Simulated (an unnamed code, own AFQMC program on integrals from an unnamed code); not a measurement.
# ZrICl₂ (quartet): AFQMC on the coupled-cluster ladder as a fragment species, def2-TZVP

How near does AFQMC come to the top of the ladder for ZrICl₂ (quartet)?

Computed with the unnamed code, Gaussian basis, and an in-house AFQMC program on its integrals; all values are calculated. Level: def2-TZVP, frozen cores.

The runs, in order: PBE (unrestricted); CCSD(T) on UHF; CCSD(T) on UHF; r2SCAN (unrestricted); PBE0 (unrestricted); CCSD(T) on UHF; B3LYP (unrestricted); wB97M-V (unrestricted); B2PLYP (unrestricted); Phaseless AFQMC, CISD trial on UHF.

10 further runs of the same task are left out: 1 that didn't finish, 9 set aside as unsound or not needed.

### 1 The geometry

The geometry is a PBE0/def2-SVP stationary point (not a proven minimum). No spin-orbit coupling is included. Elements past krypton take def2 core potentials.

4 atoms, charge 0, spin multiplicity 4.

Atoms are counted from 1 here; the program's logs count them from 0.

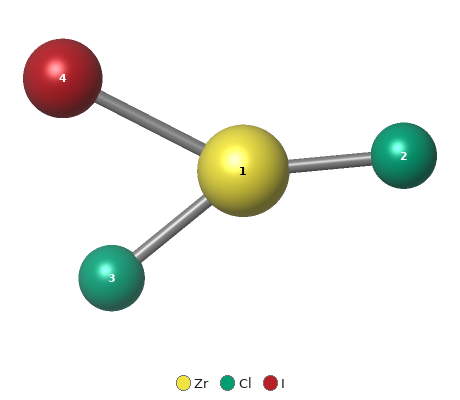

The structure; zirconium yellow, chlorine teal, iodine red; atoms are numbered from 1 in the order of the file.

### 2 PBE (unrestricted)

The input, in.yaml:

```yaml
crystal:
  periodic: [false, false, false]
  atoms:
    - {symbol: Zr, position_ang: [0.545516, -0.569457, -0.549025]}
    - {symbol: Cl, position_ang: [2.412328, -1.752354, 0.266724]}
    - {symbol: Cl, position_ang: [-1.804195, -0.715284, -1.357816]}
    - {symbol: I, position_ang: [-0.613849, 2.051595, -1.309684]}
basis:
  gaussian: {orbitals: def2-TZVP}
magnetization: {spin_polarized: true, initial_magnetization: 3}
hamiltonian: {xc: {name: PBE}}
output: {orbitals: {seedname: orbitals}}
```

The run is started by

```bash
> dft run in.yaml --threads 2 --pin off --events-out ev --progress --plain --max-ram 16640MiB --backend cpu
```

The program printed:

```text
Functional definition: PBE
  name "PBE"
  cite "Perdew, Burke & Ernzerhof, Phys. Rev. Lett. 77, 3865 (1996) doi:10.1103/PhysRevLett.77.3865"
  parent pbe
  parameter kappa = 0.804
  parameter beta = 0.06672455060314922
  exchange = pbe_x(kappa = kappa, mu = beta*pi^2/3)
  correlation = pbe_c(beta = beta)
1200 factors; their error is unknown
mean field evaluation 1: about -34417.0915 eV, gradient 2.0e1 eV
mean field evaluation 2: about -34400.4746 eV, gradient 4.5e1 eV
mean field evaluation 4: about -34419.3626 eV, gradient 5.4e0 eV
mean field evaluation 8: about -34419.5979 eV, gradient 2.1e-1 eV
mean field evaluation 16: about -34419.5873 eV, gradient 3.5e-3 eV
mean field evaluation 32: about -34419.5873 eV, gradient 1.0e-5 eV
mean field evaluation 64: about -34419.5643 eV, gradient 1.5e-1 eV
mean field evaluation 96: about -34419.3260 eV, gradient 1.5e0 eV
mean field -34419.58726142 eV, -1264.8965014229 hartree, gradient 9.4e-6 eV, S^2 3.755392; 8 other end points of the search recorded, 0 dependent functions left out
reference -34419.58731402 eV, -1264.8965033559 hartree; 37, 34 occupied and 127, 130 virtual orbitals, 1200 factors
Total energy: -34419.58731402 eV, -1264.8965033559 hartree
```

Wall time 22 s (2 threads of AMD EPYC 7R13 (Zen 3), shared host); peak memory 6.7 GiB.

From the report: ⟨S²⟩ of the determinant 3.755 (pure quartet: 3.75).

### 3 CCSD(T) on UHF

Edit in.yaml of step 2 so:

```diff
@@ -10,3 +10,2 @@
 magnetization: {spin_polarized: true, initial_magnetization: 3}
-hamiltonian: {xc: {name: PBE}}
-output: {orbitals: {seedname: orbitals}}
+correlation: {method: ccsd_t, electrons: outside_noble_gas, hamiltonian_folder: ham}
```

The run is started by

```bash
> dft run in.yaml --threads 2 --pin off --events-out ev --progress --plain --max-ram 49920MiB --backend cuda --devices 0, --max-vram 37GiB
```

The program printed, shortened:

```text
Functional definition: HF
  name "HF"
  cite "Fock, Z. Phys. 61, 126 (1930) doi:10.1007/BF01340294"
  parent pbe
[...]
1267 factors; integrals over basis functions are off by at most 8.9e-4 eV
[...]
mean field -34350.31275818 eV, -1262.3507103850 hartree, gradient 4.1e-6 eV, S^2 3.771176; 25 other end points of the search recorded, 0 dependent functions left out
determinant -34350.31275818 eV, -1262.3507103850 hartree, with singles and doubles -34366.87430710 eV, -1262.9593360820 hartree
determinant -34350.21663759 eV, -1262.3471780182 hartree, with singles and doubles -34366.79696585 eV, -1262.9564938432 hartree
determinant -34349.59502228 eV, -1262.3243340769 hartree, with singles and doubles -34366.11870448 eV, -1262.9315681978 hartree
determinant -34349.54413144 eV, -1262.3224638731 hartree, with singles and doubles -34366.03679199 eV, -1262.9285579693 hartree
[...]
determinant -34347.91787799 eV, -1262.2627001610 hartree, with singles and doubles -34364.34872614 eV, -1262.8665226934 hartree
determinant -34347.30838716 eV, -1262.2403017863 hartree, with singles and doubles -34364.26743387 eV, -1262.8635352577 hartree
determinant -34350.31275818 eV, -1262.3507103850 hartree, with singles and doubles -34366.85616985 eV, -1262.9586695501 hartree
determinant -34350.21663759 eV, -1262.3471780182 hartree, with singles and doubles -34366.77919687 eV, -1262.9558408455 hartree
23 core orbitals not correlated: weight in the atoms' cores, before any rotation towards them, 0.989 or more for the frozen orbitals, at most 0.009 for the correlated occupied ones
reference -34350.31275818 eV, -1262.3507103850 hartree; 14, 11 occupied and 127, 130 virtual orbitals, 1267 factors
second order -15.15544763 eV of doubles, -0.00000000 eV of singles
cycle   1  -16.54341376 eV  change   -2.1e-6 eV  update   4.4e-6
perturbative correction -0.74647457 eV, -0.0274324344 hartree
Total energy: -34367.60264651 eV, -1262.9861020614 hartree
```

Wall time 25 s (1 × NVIDIA H100 80GB HBM3 with 2 threads of AMD EPYC 7R13 (Zen 3), shared host); peak host memory 6.7 GiB.

From the report: ⟨S²⟩ of the determinant 3.771 (pure quartet: 3.75); correlation -17.2899 eV; T1 0.019; largest double amplitude 0.03.

This run also writes the integrals to the folder ham.

### 4 CCSD(T) on UHF

Edit in.yaml of step 3 so:

```diff
@@ -8,4 +8,4 @@
 basis:
-  gaussian: {orbitals: def2-TZVP}
+  gaussian: {orbitals: def2-TZVPP}
 magnetization: {spin_polarized: true, initial_magnetization: 3}
-correlation: {method: ccsd_t, electrons: outside_noble_gas, hamiltonian_folder: ham}
+correlation: {method: ccsd_t, electrons: outside_noble_gas}
```

Launched as before.

The program printed, shortened:

```text
Functional definition: HF
  name "HF"
  cite "Fock, Z. Phys. 61, 126 (1930) doi:10.1007/BF01340294"
  parent pbe
[...]
1359 factors; integrals over basis functions are off by at most 4.5e-4 eV
[...]
mean field -34350.42017635 eV, -1262.3546579298 hartree, gradient 2.5e-6 eV, S^2 3.771592; 25 other end points of the search recorded, 0 dependent functions left out
determinant -34350.42017635 eV, -1262.3546579298 hartree, with singles and doubles -34367.36250498 eV, -1262.9772770229 hartree
determinant -34350.32622943 eV, -1262.3512054443 hartree, with singles and doubles -34367.28762673 eV, -1262.9745252980 hartree
determinant -34349.69539834 eV, -1262.3280228294 hartree, with singles and doubles -34366.62794177 eV, -1262.9502823228 hartree
determinant -34349.65306081 eV, -1262.3264669535 hartree, with singles and doubles -34366.52697269 eV, -1262.9465717776 hartree
[...]
determinant -34348.04088349 eV, -1262.2672205298 hartree, with singles and doubles -34364.85573770 eV, -1262.8851550245 hartree
determinant -34347.41298152 eV, -1262.2441455581 hartree, with singles and doubles -34364.75704921 eV, -1262.8815282897 hartree
determinant -34350.42017635 eV, -1262.3546579298 hartree, with singles and doubles -34367.33839525 eV, -1262.9763910067 hartree
determinant -34350.32622943 eV, -1262.3512054443 hartree, with singles and doubles -34367.26509261 eV, -1262.9736971845 hartree
23 core orbitals not correlated: weight in the atoms' cores, before any rotation towards them, 0.989 or more for the frozen orbitals, at most 0.009 for the correlated occupied ones
reference -34350.42017635 eV, -1262.3546579298 hartree; 14, 11 occupied and 153, 156 virtual orbitals, 1359 factors
second order -15.56805888 eV of doubles, -0.00000000 eV of singles
cycle   1  -16.91822153 eV  change   -2.6e-6 eV  update   4.5e-6
perturbative correction -0.78770090 eV, -0.0289474740 hartree
Total energy: -34368.12609877 eV, -1263.0053385773 hartree
```

It took 25 s on 1 × NVIDIA H100 80GB HBM3 with 2 threads of AMD EPYC 7R13 (Zen 3), shared host; peak host memory 6.7 GiB.

From the report: ⟨S²⟩ of the determinant 3.772 (pure quartet: 3.75); correlation -17.7059 eV; T1 0.020; largest double amplitude 0.02.

### 5 r2SCAN (unrestricted)

Edit in.yaml of step 4 so:

```diff
@@ -8,4 +8,4 @@
 basis:
-  gaussian: {orbitals: def2-TZVPP}
+  gaussian: {orbitals: def2-TZVP}
 magnetization: {spin_polarized: true, initial_magnetization: 3}
-correlation: {method: ccsd_t, electrons: outside_noble_gas}
+hamiltonian: {xc: {name: r2SCAN}}
```

The run is started by

```bash
> dft run in.yaml --threads 2 --pin off --events-out ev --progress --plain --max-ram 16640MiB --backend cpu
```

The program printed, shortened:

```text
Functional definition: r2SCAN
  name "r2SCAN"
  cite "Furness, Kaplan, Ning, Perdew & Sun, J. Phys. Chem. Lett. 11, 8208 (2020) doi:10.1021/acs.jpclett.0c02405"
  cite "Furness, Kaplan, Ning, Perdew & Sun, J. Phys. Chem. Lett. 11, 9248 (2020) doi:10.1021/acs.jpclett.0c03077"
  parent r2scan
[...]
1200 factors; their error is unknown
[...]
mean field -34432.12466228 eV, -1265.3572424063 hartree, gradient 6.6e-6 eV, S^2 3.759270; 10 other end points of the search recorded, 0 dependent functions left out
reference -34432.12468412 eV, -1265.3572432091 hartree; 37, 34 occupied and 127, 130 virtual orbitals, 1200 factors
Total energy: -34432.12468412 eV, -1265.3572432091 hartree
```

Run time: 50 s. Hardware: 2 threads of AMD EPYC 7R13 (Zen 3), shared host; peak memory 6.7 GiB.

From the report: ⟨S²⟩ of the determinant 3.759 (pure quartet: 3.75).

### 6 PBE0 (unrestricted)

Edit in.yaml of step 5 so:

```diff
@@ -10,2 +10,3 @@
 magnetization: {spin_polarized: true, initial_magnetization: 3}
-hamiltonian: {xc: {name: r2SCAN}}
+hamiltonian: {xc: {name: PBE0}}
+output: {orbitals: {seedname: orbitals}}
```

Same command.

The program printed:

```text
Functional definition: PBE0
  name "PBE0"
  cite "Adamo & Barone, J. Chem. Phys. 110, 6158 (1999) doi:10.1063/1.478522"
  cite "Perdew, Burke & Ernzerhof, Phys. Rev. Lett. 77, 3865 (1996) doi:10.1103/PhysRevLett.77.3865"
  parent pbe
  parameter a = 0.25
  parameter kappa = 0.804
  parameter beta = 0.06672455060314922
  exchange = (1 - a)*pbe_x(kappa = kappa, mu = beta*pi^2/3) + a*exact_x
  correlation = pbe_c(beta = beta)
1353 factors; their error is unknown
mean field evaluation 1: about -34420.0806 eV, gradient 1.4e1 eV
mean field evaluation 2: about -34419.6548 eV, gradient 1.7e1 eV
mean field evaluation 4: about -34421.2460 eV, gradient 1.4e0 eV
mean field evaluation 8: about -34421.2732 eV, gradient 1.7e-1 eV
mean field evaluation 16: about -34421.6446 eV, gradient 3.5e-2 eV
mean field evaluation 32: about -34421.6480 eV, gradient 2.2e-5 eV
mean field -34421.64796992 eV, -1264.9722310634 hartree, gradient 8.1e-6 eV, S^2 3.757875; 6 other end points of the search recorded, 0 dependent functions left out
reference -34421.64800864 eV, -1264.9722324864 hartree; 37, 34 occupied and 127, 130 virtual orbitals, 1353 factors
Total energy: -34421.64800864 eV, -1264.9722324864 hartree
```

Wall time 30 s (2 threads of AMD EPYC 7R13 (Zen 3), shared host); peak memory 6.7 GiB.

From the report: ⟨S²⟩ of the determinant 3.758 (pure quartet: 3.75).

[end of part 1 of 2]
